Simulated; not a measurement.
## HfHCl3O: geometry relaxation

- system: HfHCl3O
- method: RKS PBE0-D4/def2-TZVP

Figures and captions count atoms from 1; the log counts them from 0 in places.

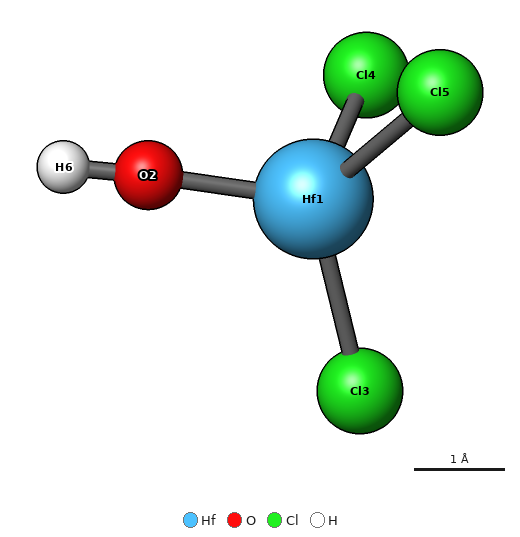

Fig. 1: The input geometry (ball-and-stick view, seen at a tilt; atoms are numbered from 1 in the order of the input). Sticks mark near contacts.

Summary:

```csv
quantity,value
outcome,converged
total energy,−40934.1974 eV
mean-field energy,−40934.0345 eV
dispersion energy,−0.1628 eV
SCF solution under orbital rotations,stable
largest force (length of the vector) at the end,0.005 eV/Å
dipole moment,2.88 D
hardware,"4 CPU threads and a GPU, shared host"
wall time,7.5 s (CPU time 12 s)
peak memory,0.95 GiB
```

Input:
```yaml
crystal:
  periodic: [false, false, false]
  atoms:
    - {symbol: Hf, position_ang: [0.246059, 1.292845, -0.149388]}
    - {symbol: O, position_ang: [-0.881618, 1.419092, 1.340653]}
    - {symbol: Cl, position_ang: [-0.832017, 1.800573, -2.154960]}
    - {symbol: Cl, position_ang: [1.782968, 3.033467, 0.095408]}
    - {symbol: Cl, position_ang: [1.940588, -0.519052, 0.022573]}
    - {symbol: H, position_ang: [-1.490178, 1.524076, 2.067258]}
basis:
  gaussian: {orbitals: def2-TZVP}
hamiltonian: {xc: pbe0, dispersion: d4}
relax: {f_tol: 0.005, max_steps: 200}
```

Launch command:
```bash
dft run in.yaml --threads 4 --pin off --events-out ev --progress --plain --max-ram 63488MiB --backend cuda --devices 0, --max-vram 37GiB
```

What the program printed:
```
Functional definition: PBE0
  name "PBE0"
  cite "Adamo & Barone, J. Chem. Phys. 110, 6158 (1999) doi:10.1063/1.478522"
  cite "Perdew, Burke & Ernzerhof, Phys. Rev. Lett. 77, 3865 (1996) doi:10.1103/PhysRevLett.77.3865"
  parent pbe
  parameter a = 0.25
  parameter kappa = 0.804
  parameter beta = 0.06672455060314922
  exchange = (1 - a)*pbe_x(kappa = kappa, mu = beta*pi^2/3) + a*exact_x
  correlation = pbe_c(beta = beta)
1392 factors; their error is unknown
mean field evaluation 1: about -40926.9799 eV, gradient 6.2e1 eV
mean field evaluation 2: about -40890.3097 eV, gradient 1.5e2 eV
mean field evaluation 4: about -40933.5114 eV, gradient 5.7e0 eV
mean field evaluation 8: about -40933.5826 eV, gradient 1.8e-1 eV
mean field evaluation 16: about -40933.7079 eV, gradient 2.1e-4 eV
mean field -40933.70791673 eV, -1504.2860200761 hartree, gradient 1.0e-5 eV, S^2 0.000000; 0 other end points of the search recorded, 0 dependent functions left out
the calculation of the forces begins
reference -40933.70794991 eV, -1504.2860212954 hartree; 36, 36 occupied and 152, 152 virtual orbitals, 1392 factors
relax step   1: F+E_penalty+E_count = -40933.86925286 eV  Δ(F+E_penalty+E_count) = +0.000e0 eV  max|allowed force component| = 2.109e0 eV/Å  Δτ_max = 0.0000 Å  (29 SCF iters, accepted)
these checks for a lower state are left out or cut short: starts, cluster_reference, orbital_swaps, neighbouring_geometries, increment
1392 factors; their error is unknown
mean field -40933.96510342 eV, -1504.2954715124 hartree, gradient 2.1e-5 eV, S^2 0.000000; 0 other end points of the search recorded, 0 dependent functions left out
the calculation of the forces begins
reference -40933.96513654 eV, -1504.2954727297 hartree; 36, 36 occupied and 152, 152 virtual orbitals, 1392 factors
relax step   2: F+E_penalty+E_count = -40934.12953641 eV  Δ(F+E_penalty+E_count) = -2.603e-1 eV  max|allowed force component| = 7.480e-1 eV/Å  Δτ_max = 0.1945 Å  (34 SCF iters, accepted)
these checks for a lower state are left out or cut short: starts, cluster_reference, orbital_swaps, neighbouring_geometries, increment
1392 factors; their error is unknown
mean field evaluation 32: about -40934.0305 eV, gradient 3.7e-5 eV
mean field -40934.03054110 eV, -1504.2978763029 hartree, gradient 7.5e-6 eV, S^2 0.000000; 0 other end points of the search recorded, 0 dependent functions left out
the calculation of the forces begins
reference -40934.03057431 eV, -1504.2978775235 hartree; 36, 36 occupied and 152, 152 virtual orbitals, 1392 factors
relax step   3: F+E_penalty+E_count = -40934.19300137 eV  Δ(F+E_penalty+E_count) = -6.346e-2 eV  max|allowed force component| = 1.419e-1 eV/Å  Δτ_max = 0.1062 Å  (35 SCF iters, accepted)
these checks for a lower state are left out or cut short: starts, cluster_reference, orbital_swaps, neighbouring_geometries, increment
1392 factors; their error is unknown
mean field -40934.03420244 eV, -1504.2980108549 hartree, gradient 2.6e-5 eV, S^2 0.000000; 0 other end points of the search recorded, 0 dependent functions left out
the calculation of the forces begins
reference -40934.03423565 eV, -1504.2980120752 hartree; 36, 36 occupied and 152, 152 virtual orbitals, 1392 factors
relax step   4: F+E_penalty+E_count = -40934.19711202 eV  Δ(F+E_penalty+E_count) = -4.111e-3 eV  max|allowed force component| = 1.202e-1 eV/Å  Δτ_max = 0.0359 Å  (30 SCF iters, accepted)
these checks for a lower state are left out or cut short: starts, cluster_reference, orbital_swaps, neighbouring_geometries, increment
1392 factors; their error is unknown
mean field -40934.03450922 eV, -1504.2980221287 hartree, gradient 6.0e-6 eV, S^2 0.000000; 0 other end points of the search recorded, 0 dependent functions left out
the calculation of the forces begins
reference -40934.03454243 eV, -1504.2980233491 hartree; 36, 36 occupied and 152, 152 virtual orbitals, 1392 factors
relax step   5: F+E_penalty+E_count = -40934.19731302 eV  Δ(F+E_penalty+E_count) = -2.010e-4 eV  max|allowed force component| = 1.255e-2 eV/Å  Δτ_max = 0.0044 Å  (32 SCF iters, accepted)
these checks for a lower state are left out or cut short: starts, cluster_reference, orbital_swaps, neighbouring_geometries, increment
1392 factors; their error is unknown
mean field -40934.03449968 eV, -1504.2980217782 hartree, gradient 6.0e-6 eV, S^2 0.000000; 0 other end points of the search recorded, 0 dependent functions left out
the calculation of the forces begins
reference -40934.03453289 eV, -1504.2980229985 hartree; 36, 36 occupied and 152, 152 virtual orbitals, 1392 factors
relax step   6: F+E_penalty+E_count = -40934.19732131 eV  Δ(F+E_penalty+E_count) = -8.288e-6 eV  max|allowed force component| = 3.632e-3 eV/Å  Δτ_max = 0.0007 Å  (34 SCF iters, accepted)
1392 factors; their error is unknown
mean field evaluation 64: about -40933.9082 eV, gradient 5.2e-1 eV
```

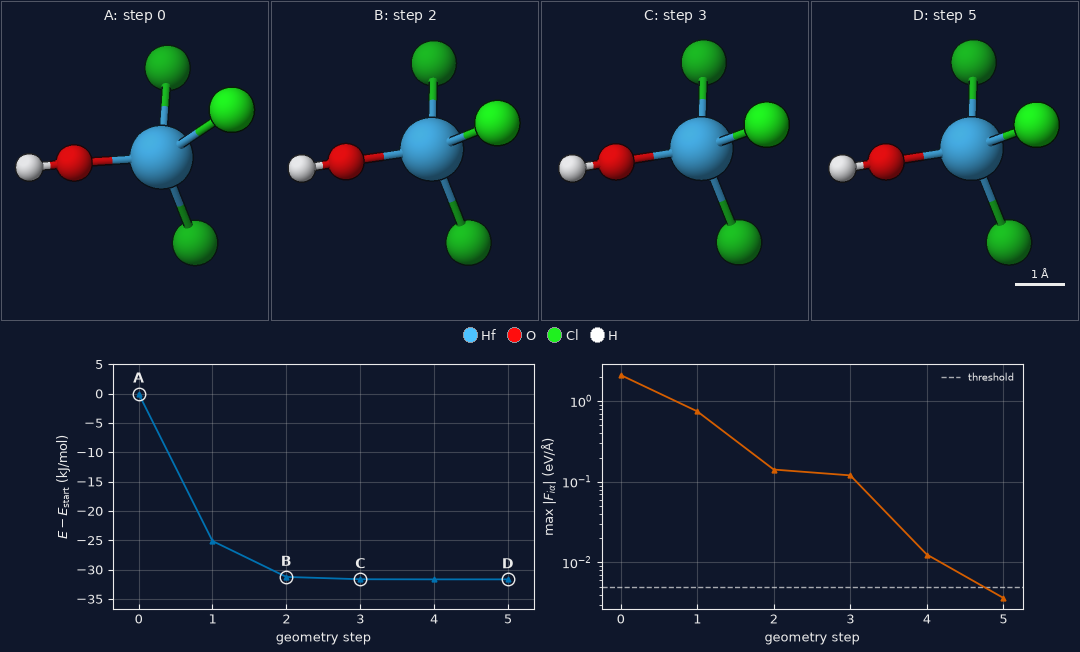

Fig. 2: Frames of the relaxation (ball-and-stick view, seen at a tilt) above the curves, on which the letters mark them (the first geometry is step 0 here and step 1 in the log).

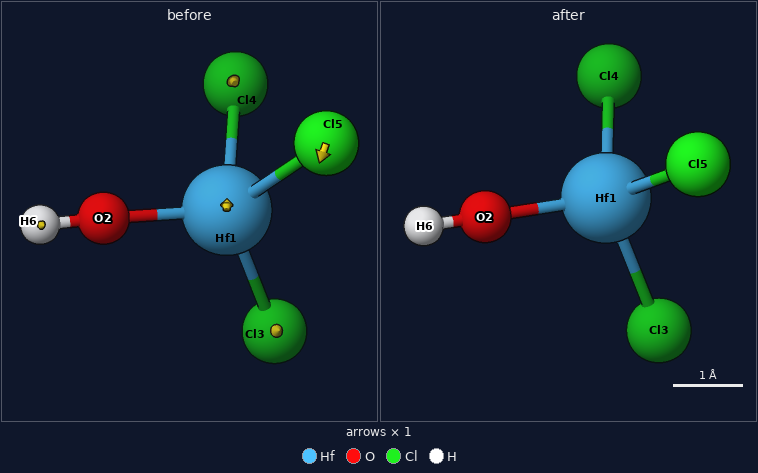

Fig. 3: Before (left) and after (right) the relaxation, at one scale (ball-and-stick view, seen at a tilt). The yellow arrows give the displacements, at true length. After 5 geometry steps the energy has fallen by 31.7 kJ/mol. The largest force component goes from 2.1 to 0.0036 eV/Å. The atom that moves furthest after the best rigid fit is Cl5 (0.33 Å). Largest moves by element: Cl 0.33 Å, Hf 0.20 Å, H 0.11 Å, O 0.04 Å. Distances before and after: Hf1–Cl5 2.487 → 2.337 Å, Hf1–O2 1.873 → 1.881 Å. Among the angles that change: Cl4–Hf1–Cl5 95.0° → 109.8°, Cl3–Hf1–Cl5 122.2° → 109.7°, Cl3–Hf1–Cl4 103.4° → 109.7°. (Atoms are counted from 1 in the order of the input.)

```
mean field -40934.03449968 eV, -1504.2980217781 hartree, gradient 3.1e-5 eV, S^2 0.000000; 1 other end points of the search recorded, 0 dependent functions left out
the calculation of the forces begins
reference -40934.03453289 eV, -1504.2980229985 hartree; 36, 36 occupied and 152, 152 virtual orbitals, 1392 factors
Total energy: -40934.19735452 eV, -1504.3040065829 hartree
Atom 0 at     0.390549     1.425184    -0.099797 Å, force     0.002456    -0.000168    -0.000212 eV/Å
Atom 1 at    -0.840896     1.415186     1.322534 Å, force    -0.001880     0.003632     0.002459 eV/Å
Atom 2 at    -0.770444     1.593654    -2.120599 Å, force    -0.001039     0.000633    -0.002074 eV/Å
Atom 3 at     1.826917     3.252986     0.138833 Å, force    -0.000674    -0.001129    -0.000263 eV/Å
Atom 4 at     1.624350    -0.559012    -0.061876 Å, force     0.000866    -0.000577     0.000338 eV/Å
Atom 5 at    -1.464674     1.423004     2.042450 Å, force     0.000270    -0.002391    -0.000248 eV/Å
Dipole moment:    -0.392970     0.001836     0.453698 e Å
```

Trajectory as extended XYZ (Å, eV, eV/Å), 6 frames, from step=1 to step=6:
```
6
Properties=species:S:1:pos:R:3:forces:R:3 step=1 energy=-40933.86925
Hf    0.2461    1.2928   -0.1494    2.1086  -0.4845   0.2434
O    -0.8816    1.4191    1.3407   -0.3028  -0.1822   0.0712
Cl   -0.8320    1.8006   -2.1550   -0.1381  -0.2148  -0.0696
Cl    1.7830    3.0335    0.0954   -0.3143  -0.0141  -0.0186
Cl    1.9406   -0.5191    0.0226   -1.3901   0.8778  -0.2238
H    -1.4902    1.5241    2.0673    0.0367   0.0178  -0.0025
6
Properties=species:S:1:pos:R:3:forces:R:3 step=2 energy=-40934.12954
Hf    0.3724    1.3286   -0.1097   -0.6738   0.7480  -0.1182
O    -0.8485    1.3977    1.3266   -0.0523  -0.1353   0.0582
Cl   -0.8086    1.7064   -2.1117    0.1070  -0.2182   0.1131
Cl    1.7872    3.1395    0.1067    0.2274   0.3123   0.0681
Cl    1.7511   -0.5101   -0.0205    0.2856  -0.6914  -0.0323
H    -1.4877    1.4890    2.0301    0.1061  -0.0155  -0.0888
6
Properties=species:S:1:pos:R:3:forces:R:3 step=3 energy=-40934.19300
Hf    0.3834    1.4053   -0.1039   -0.1143  -0.0505  -0.0089
O    -0.8367    1.3964    1.3343    0.0289   0.0000  -0.0775
Cl   -0.7809    1.6243   -2.1310    0.0768  -0.0550   0.1419
Cl    1.8127    3.2293    0.1336    0.0386   0.0606   0.0133
Cl    1.6617   -0.5575   -0.0526   -0.0781   0.0559  -0.0260
H    -1.4744    1.4533    2.0412    0.0482  -0.0111  -0.0428
6
Properties=species:S:1:pos:R:3:forces:R:3 step=4 energy=-40934.19711
Hf    0.3882    1.4236   -0.0981    0.0602   0.0026  -0.0693
O    -0.8412    1.4146    1.3230   -0.1055   0.0023   0.1202
Cl   -0.7685    1.5957   -2.1213   -0.0062  -0.0027   0.0008
Cl    1.8261    3.2500    0.1366    0.0018   0.0070   0.0057
Cl    1.6272   -0.5574   -0.0627   -0.0032  -0.0058   0.0034
H    -1.4659    1.4245    2.0441    0.0529  -0.0034  -0.0607
6
Properties=species:S:1:pos:R:3:forces:R:3 step=5 energy=-40934.19731
Hf    0.3907    1.4254   -0.1001   -0.0024  -0.0011   0.0044
O    -0.8406    1.4147    1.3225   -0.0087   0.0048   0.0097
Cl   -0.7709    1.5931   -2.1208    0.0006   0.0013  -0.0002
Cl    1.8271    3.2532    0.1395   -0.0017  -0.0023  -0.0013
Cl    1.6243   -0.5590   -0.0621    0.0011   0.0001   0.0000
H    -1.4648    1.4236    2.0424    0.0111  -0.0029  -0.0125
6
Properties=species:S:1:pos:R:3:forces:R:3 step=6 energy=-40934.19732
Hf    0.3905    1.4252   -0.0998    0.0025  -0.0002  -0.0002
O    -0.8409    1.4152    1.3225   -0.0019   0.0036   0.0025
Cl   -0.7704    1.5937   -2.1206   -0.0010   0.0006  -0.0021
Cl    1.8269    3.2530    0.1388   -0.0007  -0.0011  -0.0003
Cl    1.6243   -0.5590   -0.0619    0.0009  -0.0006   0.0003
H    -1.4647    1.4230    2.0425    0.0003  -0.0024  -0.0002
```

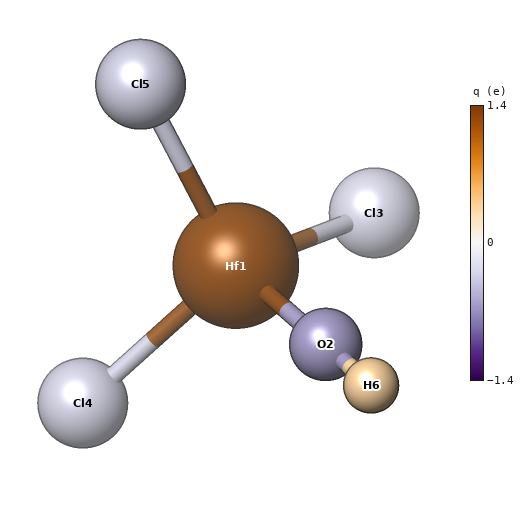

Fig. 4: Mulliken charges, as the colour of each atom (ball-and-stick view, seen at a tilt; atoms are numbered from 1 in the order of the input). By element: Hf +1.33, O −0.64, Cl −0.34 and H +0.34 e.

Hardware used: one NVIDIA H100 GPU, with 4 threads of AMD EPYC 7R13. The machine and GPU were shared, and the program was a development build.
